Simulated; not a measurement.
# Polarisability and absorbance of two-dimensional Te2Pd (model structure), part 2 of 2

A sheet has no bulk dielectric constant, so the results for Te2Pd (model structure) are given per area. The cell was made here by substitution or stacking, whether or not such a phase is known.

DFT, PBE, plane-wave PAW, default files, scalar-relativistic, independent-particle optical response without local fields.

So far: Starting point; Relaxation.

## 3. Ground state and bands

First the ground state: is it a metal or has it a gap?

This step: DFT, PBE, plane-wave PAW, default files, scalar-relativistic, ground state.

The cell differs from the one that the last finished run ended in (c 29.276 → 17.770 Å).

The input, input.yaml:

```yaml
crystal:
  lattice:
    - [4.0225367928, 2.9e-09, 0.0]
    - [-2.0112683989, 3.4836190488, 0.0]
    - [0.0, 0.0, 17.77]
  atoms:
    - { symbol: Te, position: [0.0, 0.0, 0.5778781321] }
    - { symbol: Te, position: [0.6666666667, 0.3333333333, 0.4221218679] }
    - { symbol: Pd, position: [0.3333333333, 0.6666666667, 0.5] }
kpoints:
  mp_grid: { grid: [8, 8, 1] }
  band_path:
    path:
      - [0.0, 0.0, 0.0]
      - [0.5, 0.0, 0.0]
      - [0.33333333, 0.33333333, 0.0]
      - [0.0, 0.0, 0.0]
    npoints: 20
scf:
  occupations: { method: fermi_dirac, width: 0.05 }
  n_extra_bands: 7
hamiltonian:
  xc: pbe
  pseudopotentials: { kind: paw }
output:
  forces: true
  stress: true
  populations: true
  write_bands: true
```

The run is started by

```console
dft run input.yaml --threads 4 --pin off --max-ram 8192MiB --backend cpu --events-out ev --progress --plain --runs-dir out
```

Numbers of over 12 decimals in the logs are rounded to 6 here.

The log of the run:

```text
[...]
Crystal: 3 atoms, lattice volume = 249.011 Å³
Basis set: ecut = 420 eV, 4895 PW (Γ), exchange–correlation on 54×54×240 points (8 copies of the dense FFT grid, shifted against one another)
Bands: 32, of which v1, the nominal top of the filled ones, is band 25 counted from 1 (24 counted from 0)
Symmetry: 12 space group operations
[...]
k-points: 10 of 64
[...]
SCF iter   1: F=—  HF=-20933.498262 eV  |F-HF|=—  |Δ(HF+E_count)|=         —  Δρ=2.36e-3  dr2=2.53e-2  ethr=1.77e-3  ⟨swp⟩=9.1  Hψ=1651  notcnv=0  defer=3
[...]
SCF iter   7: F=-20933.496254 eV  HF=-20933.496254 eV  |F-HF|=5.34e-9  |Δ(HF+E_count)|=   2.54e-8  Δρ=2.31e-6  dr2=1.49e-8  ethr=2.00e-10  ⟨swp⟩=12.4  Hψ=1452  notcnv=0
SCF 1 converged in 7 iterations: F = -20933.496254 eV  dr2 = 1.49e-8
[...]
NSCF: frozen V_eff on 61 k-points
SCF converged after 7 iterations
Free energy (F): -20933.496254 eV
[...]
Internal energy: -20933.493334 eV  (E = F + TS)
E sigma→0 (E₀):  -20933.494794 eV
Entropy (-TS):   -0.002920 eV (-0.973 meV/atom)
Fermi energy:    0.597399 eV
[...]
--- Forces (eV/Å), atoms counted from 1 ---
  atom   1  Te    -0.00000000     0.00000000    -0.00957401
  atom   2  Te     0.00000000    -0.00000000     0.00957401
  atom   3  Pd    -0.00000000     0.00000000     0.00000000
  max |Σ_I F_I| component: 1.45e-19 eV/Å
--- Stress (GPa, compression-positive) ---
        0.021644      -0.000000       0.000000
       -0.000000       0.021644      -0.000000
        0.000000       0.000000      -0.017012
  P = ⅓ Tr σ = 0.0088 GPa (0.088 kbar)
--- Band table (eV; the first three rows and the last of 10) ---
  k-point 0: bands = [... 21 lower, -1.4885, -0.2113, 0.4897, 0.4897, 2.1511, 2.1511, 4.3042, 4.5641, ... 3 higher]
  k-point 1: bands = [... 21 lower, -1.6559, -0.2059, 0.0536, 0.2607, 1.3478, 2.0350, 4.5936, 4.8816, ... 3 higher]
  k-point 2: bands = [... 21 lower, -2.0968, -1.1188, -0.3805, -0.0742, 0.8049, 1.9444, 4.7781, 5.2981, ... 3 higher]
  k-point 9: bands = [... 21 lower, -2.7157, -2.1580, -1.4257, -1.3577, 0.9629, 1.2866, 5.4319, 6.6568, ... 3 higher]
--- Löwdin populations: 3 sites ---
  site symbol       q [e]
     0     Te     16.2886
     1     Te     16.2886
     2     Pd     17.1306
  spilling = 0.005843 (of n_electrons = 50.000000)
```

Wall time 4.4 s (4 threads of Intel Xeon Platinum 8259CL at 2.50GHz (Skylake/Cascade Lake), shared host); peak memory 0.71 GiB.

The column dr2 measures how far the density is from self-consistency, as an energy; F and HF (Harris–Foulkes) agree once it is small.

Numbers from this step:

* free energy: -20933.4963 eV
* Fermi energy: 0.5974 eV
* gap by band count: 0.3021 eV
* electrons: 50
* symmetry operations: 12
* gap on the path: 0.2468 eV
* least direct gap on the path: 0.5669 eV

There is a gap, 0.25 eV on the path, so no carriers' term is needed. The cell is left with forces up to 0.01 eV/Å after its relaxation.

The electronic bands at the labelled points (eV, zero at the Fermi level; v1 is the highest filled band, c1 the lowest empty one):

| point | v4 | v3 | v2 | v1 | c1 | c2 | c3 | c4 |
| --- | --- | --- | --- | --- | --- | --- | --- | --- |
| Γ | -2.09 | -0.81 | -0.11 | -0.11 | 1.55 | 1.55 | 3.71 | 3.97 |
| M | -3.22 | -2.75 | -2.14 | -1.76 | 0.93 | 1.36 | 3.51 | 4.93 |
| K | -3.34 | -2.53 | -2.11 | -2.11 | 0.47 | 0.47 | 4.89 | 6.33 |
| Γ | -2.09 | -0.81 | -0.11 | -0.11 | 1.55 | 1.55 | 3.71 | 3.97 |

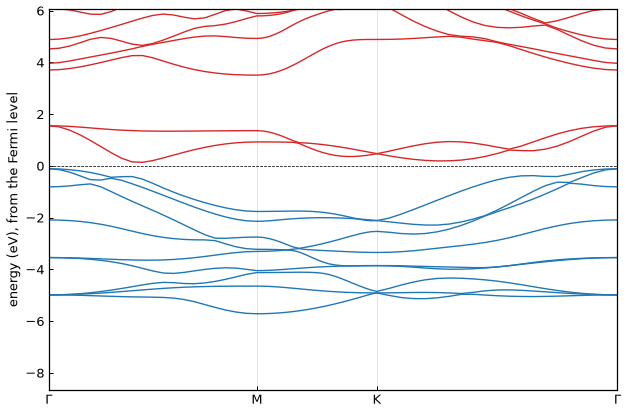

Electronic bands along the path; lines of filled and empty bands in two colours.

## 4. Spectrum

The spectrum is a sum over vertical transitions between filled and empty bands at the fixed density, so many empty bands are needed.

This step: DFT, PBE, plane-wave PAW, default files, scalar-relativistic, independent-particle optical response without local fields.

input.yaml, the sections that differ from step 3:

```yaml
kpoints:
  mp_grid: { grid: [8, 8, 1] }
scf:
  occupations: { method: gaussian, width: 0.02 }
output:
  optics:
    e_range: [0, 10]
    de: 0.05
    sigma: 0.1
    nscf_kmesh: { grid: [15, 15, 1] }
    bands: { spectra_wanted_up_to: 10 }
# crystal, hamiltonian: as in step 3
```

The log of the run:

```text
[...]
Crystal: 3 atoms, lattice volume = 249.011 Å³
Basis set: ecut = 420 eV, 4895 PW (Γ)
Bands: 30, of which v1, the nominal top of the filled ones, is band 25 counted from 1 (24 counted from 0)
Symmetry: 12 space group operations
[...]
k-points: 10 of 64
[...]
SCF iter   1: F=—  HF=-20933.497625 eV  |F-HF|=—  |Δ(HF+E_count)|=         —  Δρ=2.46e-3  dr2=2.69e-2  ethr=1.77e-3  ⟨swp⟩=9.9  Hψ=1560  notcnv=0
[...]
SCF iter  10: F=-20933.495560 eV  HF=-20933.495560 eV  |F-HF|=3.64e-12  |Δ(HF+E_count)|=  4.00e-11  Δρ=3.26e-8  dr2=3.16e-12  ethr=1.00e-12  ⟨swp⟩=9.6  Hψ=1141  notcnv=0
SCF 1 converged in 10 iterations: F = -20933.495560 eV  dr2 = 3.16e-12
[...]
output.optics: what the bands over the 55 summed would add to eps1, eps2 and the energy-loss function is held between a lower and an upper bound (10 Lanczos steps). eps1, eps2 and their loss function (loss_summed_bands) are given on every row as the summed bands alone make them. Along an axis, on a row where the two bounds hold the loss function to about 1 % of the greater of itself and 0.5 % of |1/eps|, its cell (loss_completed) is given, with the completed eps1 and eps2 that it is formed of (a cell that is left empty reads nan in the table and null in the record). The two bounds hold it so along every axis on all 201 rows up to 10.000 eV. [rest of the remark cut]
SCF converged after 10 iterations
Free energy (F): -20933.495560 eV
[...]
Internal energy: -20933.495560 eV  (E = F + TS)
E sigma→0 (E₀):  -20933.495560 eV
Fermi energy:    0.643094 eV
[...]
--- Band table (eV; the first three rows and the last of 10) ---
  k-point 0: bands = [... 21 lower, -1.4872, -0.2090, 0.4934, 0.4934, 2.1538, 2.1538, 4.3049, 4.5661, ... 1 higher]
  k-point 1: bands = [... 21 lower, -1.6543, -0.2031, 0.0561, 0.2642, 1.3506, 2.0379, 4.5941, 4.8830, ... 1 higher]
  k-point 2: bands = [... 21 lower, -2.0948, -1.1168, -0.3773, -0.0714, 0.8069, 1.9473, 4.7803, 5.2996, ... 1 higher]
  k-point 9: bands = [... 21 lower, -2.7148, -2.1554, -1.4239, -1.3553, 0.9653, 1.2888, 5.4338, 6.6583, ... 1 higher]
```

Elapsed: 28 s, on 4 threads; peak memory 1.3 GiB.

Numbers from this step:

- static polarisability along x: 22.61 Å
- onset (0.5 % absorbance, or the direct gap if higher): 0.5666 eV
- strongest absorbance peak: 1.031 eV
- peak absorbance: 18.15 %
- least direct gap on the mesh: 0.5666 eV
- bands summed: 55
- spectra valid up to: 14.47 eV
- program's estimate of the k-sum error in Im epsilon: 0.06 %
- electrons in the f-sum: 19.53

The absorbance of the free sheet, E ∥ x or y has structure finer than the step of the table below, so its rows give means over 0.5 eV, whole bins alone (the curve runs from 0 to 10 eV). Peaks (eV: height): 1.05: 18.1, 2.25: 11.7, 3.00: 12.4, 5.65: 15.0, 6.15: 12.6, 8.75: 9.79, 9.80: 11.8.

Absorbance of the free sheet, E ∥ x or y against photon energy; means over each step:

| photon energy (eV) | absorbance of the free sheet, E ∥ x or y (%) |
| --- | --- |
| 0.5 | 3.79 |
| 1.0 | 15.4 |
| 1.5 | 12.0 |
| 2.0 | 9.93 |
| 2.5 | 9.90 |
| 3.0 | 9.43 |
| 3.5 | 2.82 |
| 4.0 | 5.19 |
| 4.5 | 2.91 |
| 5.0 | 6.91 |
| 5.5 | 13.4 |
| 6.0 | 11.5 |
| 6.5 | 9.45 |
| 7.0 | 9.09 |
| 7.5 | 6.84 |
| 8.0 | 6.16 |
| 8.5 | 7.88 |
| 9.0 | 8.17 |
| 9.5 | 10.0 |

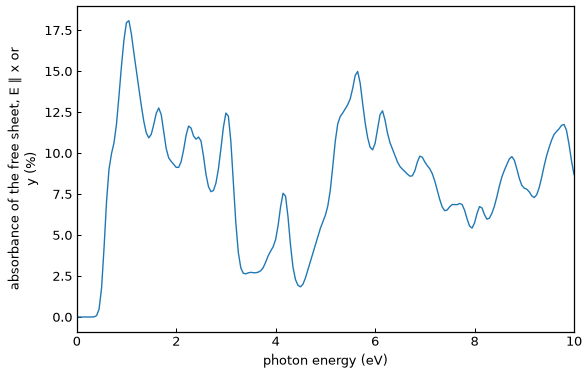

Absorbance of the free sheet, E ∥ x or y, plotted against photon energy.

The Im polarisability per area, E ∥ x or y by photon energy; read off at these points:

| photon energy (eV) | Im polarisability per area, E ∥ x or y (Å) |
| --- | --- |
| 0.00 | 0 |
| 0.50 | 5.64 |
| 1.00 | 34.8 |
| 1.50 | 13.2 |
| 2.00 | 7.91 |
| 2.50 | 7.59 |
| 3.00 | 7.48 |
| 3.50 | 1.26 |
| 4.00 | 1.95 |
| 4.50 | 0.655 |
| 5.00 | 2.08 |
| 5.50 | 4.41 |
| 5.65 | 4.94 |
| 6.00 | 3.11 |
| 6.50 | 2.45 |
| 7.00 | 2.35 |
| 7.50 | 1.51 |
| 8.00 | 1.20 |
| 8.50 | 1.61 |
| 9.00 | 1.49 |
| 9.50 | 1.91 |
| 10.00 | 1.50 |

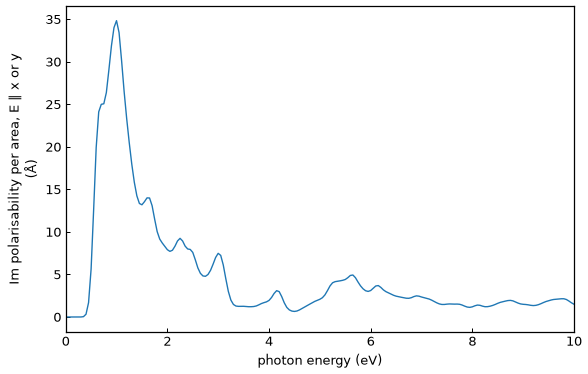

Im polarisability per area, E ∥ x or y, plotted against photon energy.

Re polarisability per area, E ∥ x or y against photon energy:

| photon energy (eV) | Re polarisability per area, E ∥ x or y (Å) |
| --- | --- |
| 0 | 22.6 |
| 1 | 9.29 |
| 2 | -2.22 |
| 3 | -2.83 |
| 4 | 0.195 |
| 5 | 1.92 |
| 6 | -0.464 |
| 7 | -1.22 |
| 8 | -0.512 |
| 9 | -0.664 |
| 10 | -1.35 |

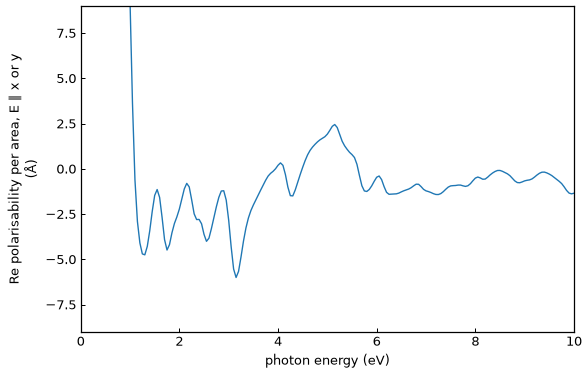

Re polarisability per area, E ∥ x or y against photon energy. Below 1 eV the curve runs off the scale.

## 5. Results

```json
{
 "gap on the path": "0.247 eV",
 "least direct gap on the path": "0.567 eV",
 "static polarisability along x": "22.6 Å",
 "onset (0.5 % absorbance, or the direct gap if higher)": "0.567 eV",
 "strongest absorbance peak": "1.03 eV",
 "peak absorbance": "18.1 %"
}
```

At this level (PBE, independent particles) the Te2Pd sheet has a static in-plane polarisability of 22.61 Å and absorbs 11.7 % of green light at normal incidence. The gap is indirect (0.25 eV), so absorption without phonons can begin only at the direct gap of 0.57 eV. Lines 0.1 eV wide carry a tail of absorption under the direct gap, past the threshold already at 0.45 eV. In the base run the highest peak of the absorbance is 18.1 % of normally incident light, at 1.03 eV (E ∥ x, up to 10 eV). Excitons and phonon-assisted transitions are missing, and so are local fields; PBE gaps are as a rule too small, which pulls the onset down and the polarisability up. In the base run ε includes the program's bounded estimate of what the bands above those summed add. Spin-orbit coupling is left out although heavy atoms are present. In the base run the cell is 17.8 Å high, and the in-plane polarisability is (ε − 1) times that height over 4π; a run in another cell uses its own height.

[Logs are printed without paths, hosts, clocks, repeated set-up lines and the standing remarks that a program may print on its own settings, such as how far it seeks lower states.]

[Hosts, paths, dates, database ids (printed as entryN), source tags and the programs' standing remarks are cut or masked in the printed files.]
